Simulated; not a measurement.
**SnO$_{2}$: single-point calculation**

The run: single-point calculation of SnO$_{2}$ (Pbcn, 12 atoms in the cell). Method and program: DFT r2SCAN, scalar-relativistic, plane waves, PAW, no spin polarisation.

The structure derives from a Materials Project entry.

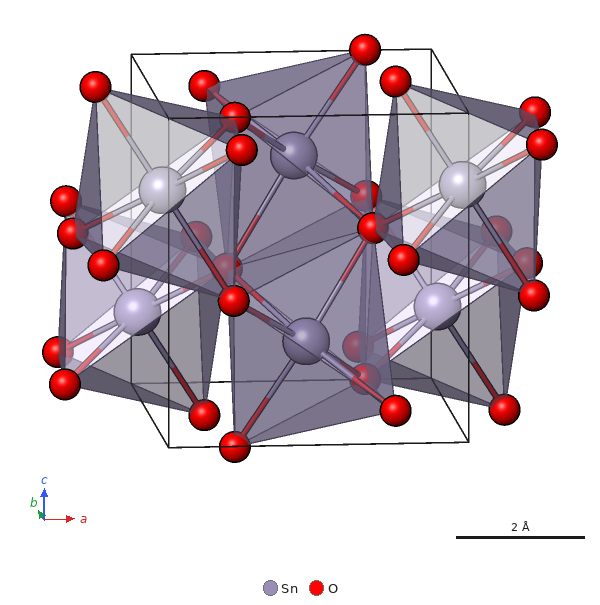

Figure 1. The input geometry (polyhedral view of the cell of the calculation, seen at an oblique angle; polyhedra are completed across the faces of the cell). An atom can appear more than once, as a periodic image.

Results in brief:

```tsv
quantity	value
outcome	converged
space group (tolerance 0.01 Å)	Pbcn (60)
electrons treated	104
free energy	−28704.6507 eV
Fermi energy	9.810 eV
gap on the k-point mesh	2.04 eV
pressure	−0.92 GPa
largest force (length of the vector)	0.033 eV/Å
hardware	2 threads of Intel Xeon (Granite Rapids), 32 GiB of memory available, shared host
wall time	8.3 s (CPU time 16 s)
peak memory	0.87 GiB
```

Input file:
```yaml
crystal:
  lattice:
    - [4.73514617, 0.0, 0.0]
    - [0.0, 5.75091223, 0.0]
    - [0.0, 0.0, 5.24711425]
  atoms:
    - { symbol: Sn, position: [0.5, 0.66544775, 0.75] }
    - { symbol: Sn, position: [0.0, 0.83455225, 0.25] }
    - { symbol: Sn, position: [0.5, 0.33455225, 0.25] }
    - { symbol: Sn, position: [0.0, 0.16544775, 0.75] }
    - { symbol: O, position: [0.73030504, 0.60712347, 0.07860358] }
    - { symbol: O, position: [0.23030504, 0.89287653, 0.92139642] }
    - { symbol: O, position: [0.76969496, 0.89287653, 0.57860358] }
    - { symbol: O, position: [0.26969496, 0.60712347, 0.42139642] }
    - { symbol: O, position: [0.73030504, 0.39287653, 0.57860358] }
    - { symbol: O, position: [0.23030504, 0.10712347, 0.42139642] }
    - { symbol: O, position: [0.76969496, 0.10712347, 0.07860358] }
    - { symbol: O, position: [0.26969496, 0.39287653, 0.92139642] }
basis:
  ecutwfc: 500
kpoints:
  mp_grid: { grid: [4, 4, 4] }
hamiltonian:
  xc: r2scan
scf:
  occupations: { method: gaussian, width: 0.1 }
output:
  forces: true
  stress: true
  eigenvalues: true
```

Launch command:
```bash
dft run input.yaml --threads 2 --pin off --max-ram 5120MiB --backend cpu --events-out ev --progress --plain --runs-dir out
```

The program's output:
```
Engine: dft, x86_64-unknown-linux-gnu
Pseudopotentials: kind: paw
Pseudopotential: Sn, paw, valence charge 14, recommended cutoff 500 eV (meta_gga), Sn.paw
Pseudopotential: O, paw, valence charge 6, recommended cutoff 500 eV (meta_gga), O.paw
Functional definition: r2SCAN
  parameter k0 = 0.174
  parameter k1 = 0.065
  parameter a1 = 4.9479
  exchange = r2scan_x(k0 = k0, k1 = k1, a1 = a1)
  correlation = r2scan_c
Crystal: 12 atoms, lattice volume = 142.886 Å³
Basis set: ecut = 500 eV, 3655 PW (Γ), exchange–correlation on 144×180×160 points (64 copies of the dense FFT grid, shifted against one another)
Bands: 64, of which v1, the nominal top of the filled ones, is band 52 counted from 1 (51 counted from 0)
Symmetry: 8 space group operations
Space group: Pbcn (ITA 60), of the structure as read, at distance tolerance 5.2e-5 Å
k-points: 27 of 64
Non-local potential: Sn, projectors of the file, l = 0: 2, l = 1: 2, l = 2: 2, l = 3: 2
Non-local potential: O, projectors of the file, l = 0: 2, l = 1: 2, l = 2: 1
PAW form: soft (Blöchl's): semilocal exchange-correlation on the pseudo side does not see the compensation charge
PAW frozen core: Sn, regenerated for the run's functional (the file was generated under x = pbe(κ = 0.804, μ = 0.2195149727645171), c = pbe(β = 0.06672455060314922))
PAW frozen core: O, regenerated for the run's functional (the file was generated under x = pbe(κ = 0.804, μ = 0.2195149727645171), c = pbe(β = 0.06672455060314922))
PAW one-centre angular grid: Sn, 590 points (default); XC on 249 of its mesh's 2787 points in the sphere
PAW one-centre angular grid: O, 302 points (default); XC on 160 Gauss nodes
Initial density: superposition of atomic densities (neutral atoms: chi_scale 0, normalization atom), corrected by the library's trained network
Initial wavefunctions: pseudopotential atomic-orbital guess
Functional: x = r2scan, c = r2scan; τ floored in thin density (d = 2e-4 eV/Å³)
SCF iter   1: F=—  HF=-28704.445264 eV  |F-HF|=—  |Δ(HF+E_count)|=         —  Δρ=1.05e-2  dr2=1.16e-1  dr2_τ=5.31e-1  ethr=1.77e-3  ⟨swp⟩=5.9  Hψ=7175  notcnv=0  defer=53
preconditioner: auto → Resta (q_TF=auto, 2.588 Å⁻¹)  ε∞=3.3  [insulator: Δε(μ)=2.085 eV  Ē_g=20.776 eV  σ=0.100 eV  W_gap=1.00  n_scr=38 (ndim 8)  ℏωp=31.7 eV  f_vac=0.028  D(μ)=0.00/eV (n_scr^D=0)  ε∞_Penn≈3.3]
SCF iter   2: F=—  HF=-28704.652906 eV  |F-HF|=—  |Δ(HF+E_count)|=   2.08e-1  Δρ=6.26e-3  dr2=3.17e-2  dr2_τ=1.96e-3  ethr=1.11e-4  ⟨swp⟩=2.0  Hψ=2975  notcnv=0  defer=210
SCF iter   3: F=—  HF=-28704.650499 eV  |F-HF|=—  |Δ(HF+E_count)|=   2.41e-3  Δρ=7.55e-4  dr2=7.49e-4  dr2_τ=1.76e-4  ethr=3.05e-5  ⟨swp⟩=1.1  Hψ=1614  notcnv=0  defer=102
automatic band count: iteration 3 solves 60 bands in place of 64: the levels show a gap, and the empty bands left out lie too high to hold charge; the band table lists the bands solved (type scf.n_extra_bands for more)
SCF iter   4: F=—  HF=-28704.650742 eV  |F-HF|=—  |Δ(HF+E_count)|=   2.43e-4  Δρ=2.81e-4  dr2=8.12e-5  dr2_τ=8.72e-6  ethr=7.21e-7  ⟨swp⟩=2.1  Hψ=2368  notcnv=0  defer=102
SCF iter   5: F=—  HF=-28704.650757 eV  |F-HF|=—  |Δ(HF+E_count)|=   1.46e-5  Δρ=1.38e-4  dr2=2.94e-5  dr2_τ=1.97e-6  ethr=7.80e-8  ⟨swp⟩=2.0  Hψ=2363  notcnv=0  defer=102
SCF iter   6: F=—  HF=-28704.650750 eV  |F-HF|=—  |Δ(HF+E_count)|=   6.85e-6  Δρ=6.21e-5  dr2=5.59e-6  dr2_τ=1.75e-7  ethr=2.83e-8  ⟨swp⟩=2.6  Hψ=2758  notcnv=0  defer=102
SCF iter   7: F=—  HF=-28704.650749 eV  |F-HF|=—  |Δ(HF+E_count)|=   1.44e-6  Δρ=1.06e-5  dr2=1.40e-7  dr2_τ=7.03e-9  ethr=5.38e-9  ⟨swp⟩=2.0  Hψ=2162  notcnv=0  defer=102
SCF iter   8: F=-28704.650749 eV  HF=-28704.650749 eV  |F-HF|=3.64e-12  |Δ(HF+E_count)|=   1.61e-8  Δρ=1.00e-6  dr2=1.15e-9  dr2_τ=9.96e-11  ethr=9.62e-11  ⟨swp⟩=11.4  Hψ=7019  notcnv=0
SCF 1 converged in 8 iterations: F = -28704.650749 eV  dr2 = 1.15e-9
  greatest PAW one-centre occupation: 0.996 electrons in one spin orbital (limit 2), on the Sn atom at site 2 (counted from 0), in its partial waves of l = 2
SCF converged after 8 iterations
Free energy (F): -28704.650749 eV
Harris-Foulkes:  -28704.650749 eV  (|F-HF|=3.64e-12)
Internal energy: -28704.650749 eV  (E = F + TS)
E sigma→0 (E₀):  -28704.650749 eV
Fermi energy:    9.809629 eV
--- Per-component energies (eV) ---
  E_band       = -302.135271
  E_kinetic    = 2170.526958
  E_local      = -5593.918040  (includes V_loc(G=0)·N_el)
  E_nonlocal   = 262.796755
  E_hartree    = 2929.558178
  E_xc         = -2071.628322
  E_vxc        = -1245.202771  (∫ρ·V_xc dr)
  E_paw        = -17971.840159  (= ΣΔE_a)
  E_vpaw       = -1833.924261  (= ΣTr[D̂ρ^β])
  E_aug_tail   = 0.007973  (compensation charges beyond the density's cutoff)
  E_vtau       = 78.462207  (kinetic-family band-sum trace: ∫τ·v_τ [+ j·A + Jᵃ·Aᵃ] dr)
  E_ewald      = -8432.839844
  E_core_change = 2.685752  (= ΣΔE_core)
  E_smearing   = -0.000000  (= −TS)
  E_closure    = -0.000000  (closes the sum)
  Σ components = -28704.650749   (vs F -28704.650749, Δ=0.00e0)
--- Forces (eV/Å), atoms counted from 1 ---
  atom   1  Sn     0.00000000    -0.03053361    -0.00000000
  atom   2  Sn     0.00000000     0.03053361     0.00000000
  atom   3  Sn    -0.00000000     0.03053361    -0.00000000
  atom   4  Sn     0.00000000    -0.03053361     0.00000000
  atom   5  O     -0.03064661     0.01306816     0.00029824
  atom   6  O     -0.03064661    -0.01306816    -0.00029824
  atom   7  O      0.03064661    -0.01306816     0.00029824
  atom   8  O      0.03064661     0.01306816    -0.00029824
  atom   9  O     -0.03064661    -0.01306816     0.00029824
  atom  10  O     -0.03064661     0.01306816    -0.00029824
  atom  11  O      0.03064661     0.01306816     0.00029824
  atom  12  O      0.03064661    -0.01306816    -0.00029824
  max |Σ_I F_I| component: 6.94e-18 eV/Å
--- Stress (GPa, compression-positive) ---
       -0.759929       0.000000       0.000000
        0.000000      -0.879354       0.000000
        0.000000       0.000000      -1.118627
  P = ⅓ Tr σ = -0.9193 GPa (-9.193 kbar)
--- Band table (eV; the first three rows and the last of 27) ---
  k-point 0: bands = ["-12.5222", "-12.3624", "-12.2762", "-11.9476", "-11.7903", "-11.5607", "-11.4664", "-11.4500", "-11.4058", "-11.3623", "-11.3577", "-11.3424", "-11.3188", "-11.3077", "-11.2700", "-11.2644", "-11.2510", "-11.2488", "-11.2377", "-11.2185", "-10.7059", "-9.1324", "-8.9009", "-8.6768", "-8.4773", "-7.2768", "-7.2289", "-7.0096", "1.1376", "2.1558", "2.3444", "3.7563", "4.1529", "4.4732", "4.7286", "5.9390", "5.9564", "5.9687", "6.0622", "6.6679", "6.8014", "6.8478", "7.4185", "7.4808", "7.7173", "7.9252", "8.2296", "8.2367", "8.2385", "8.6557", "8.6877", "8.7920", "10.8273", "15.7490", "15.8532", "16.4431", "16.6569", "17.6016", "18.3405", "19.7892"]
  k-point 1: bands = ["-12.4539", "-12.4252", "-12.4089", "-11.7129", "-11.6758", "-11.6244", "-11.5453", "-11.4620", "-11.4082", "-11.3758", "-11.3664", "-11.3654", "-11.3222", "-11.3125", "-11.3038", "-11.2597", "-11.2366", "-11.2342", "-11.2301", "-11.2292", "-10.5276", "-9.4277", "-8.8055", "-8.6830", "-8.5440", "-7.2245", "-7.1448", "-7.1316", "1.2564", "2.0266", "2.6632", "4.0345", "4.5510", "4.6061", "4.6136", "5.0894", "5.3725", "5.7719", "5.8708", "6.7165", "6.8211", "7.4189", "7.5165", "7.5833", "7.7100", "7.7774", "8.1783", "8.1851", "8.2344", "8.6539", "8.6752", "8.6887", "12.0482", "15.3810", "15.7345", "16.2853", "17.2984", "17.6028", "17.6930", "18.5854"]
  k-point 2: bands = ["-12.5165", "-12.5165", "-12.0924", "-12.0924", "-11.5044", "-11.5044", "-11.4623", "-11.4623", "-11.4199", "-11.4199", "-11.3791", "-11.3791", "-11.3265", "-11.3265", "-11.2851", "-11.2851", "-11.2458", "-11.2458", "-11.2275", "-11.2275", "-10.0309", "-10.0309", "-8.8981", "-8.8981", "-7.8261", "-7.8261", "-7.0419", "-7.0419", "1.5781", "1.5781", "4.0314", "4.0314", "4.2527", "4.2527", "4.9449", "4.9449", "5.0128", "5.0128", "6.1362", "6.1362", "6.8813", "6.8813", "7.7468", "7.7468", "8.0903", "8.0903", "8.0915", "8.0915", "8.5687", "8.5687", "8.6473", "8.6473", "13.9435", "13.9435", "15.7987", "15.7987", "17.4370", "17.4370", "18.3315", "18.3315"]
  k-point 26: bands = ["-12.3096", "-12.3096", "-12.3096", "-12.3096", "-11.6383", "-11.6383", "-11.6383", "-11.6383", "-11.3888", "-11.3888", "-11.3888", "-11.3888", "-11.2697", "-11.2697", "-11.2697", "-11.2697", "-11.2369", "-11.2369", "-11.2369", "-11.2369", "-9.0176", "-9.0176", "-9.0176", "-9.0176", "-7.8878", "-7.8878", "-7.8878", "-7.8878", "2.7622", "2.7622", "2.7622", "2.7622", "4.9535", "4.9535", "4.9535", "4.9535", "5.6177", "5.6177", "5.6177", "5.6177", "7.2806", "7.2806", "7.2806", "7.2806", "7.7983", "7.7983", "7.7983", "7.7983", "8.4342", "8.4342", "8.4342", "8.4342", "14.9881", "14.9881", "14.9881", "14.9881", "18.2888", "18.2888", "18.2888", "18.2888"]
```
